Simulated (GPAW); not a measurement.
# ZrS₂ and ZrSe₂: how the bands change down the column

ZrS₂ and ZrSe₂ in one structure type (P3̄m1), both from an LDA calculation by GPAW. They differ in one element alone, S and Se, which stand in one column of the periodic table. Each panel has its zero at its own valence-band top.

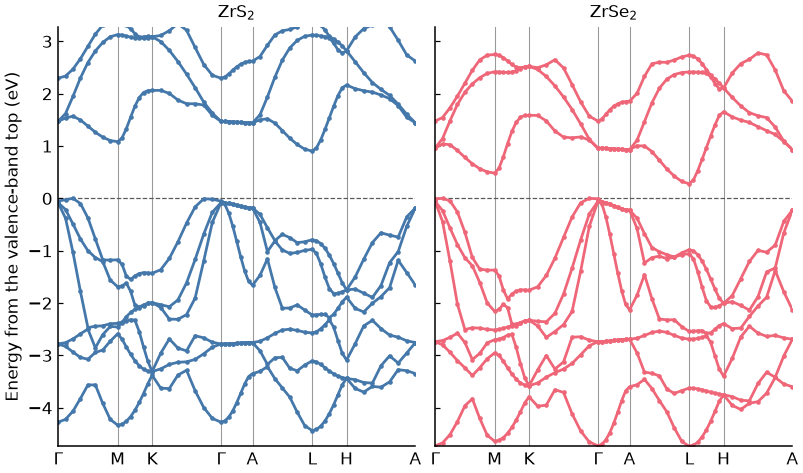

```
compound  a (Å)  gap on the path (eV)      kind                                     valence top  conduction bottom
    ZrS₂   3.69                  0.90  indirect  between Γ and M (about 25 % of the way from Γ)                  L
   ZrSe₂   3.80                  0.28  indirect  between Γ and M (about 13 % of the way from Γ)                  L
```

From ZrS₂ to ZrSe₂ the gap falls, from 0.90 to 0.28 eV. Both gaps are indirect on this path. Spin–orbit coupling is left out, which matters most for the heaviest of them.

Measured cost of this study's runs, whether or not they are used above (GPAW, LDA, 3 atoms, cutoff 450 eV), all on 4 MPI ranks of Arm Neoverse V1, shared host:

| run | formula | k-mesh | wall time |
| --- | --- | --- | --- |
| SCF | ZrS2 | 6×6×4 | 7.6 s |
| bands | ZrS2 | – | 14 s |
| SCF | ZrSe2 | 6×6×4 | 5.7 s |
| bands | ZrSe2 | – | 9.7 s |

Each time is that of one step. Some steps read the files of earlier runs, which need not all be listed here.
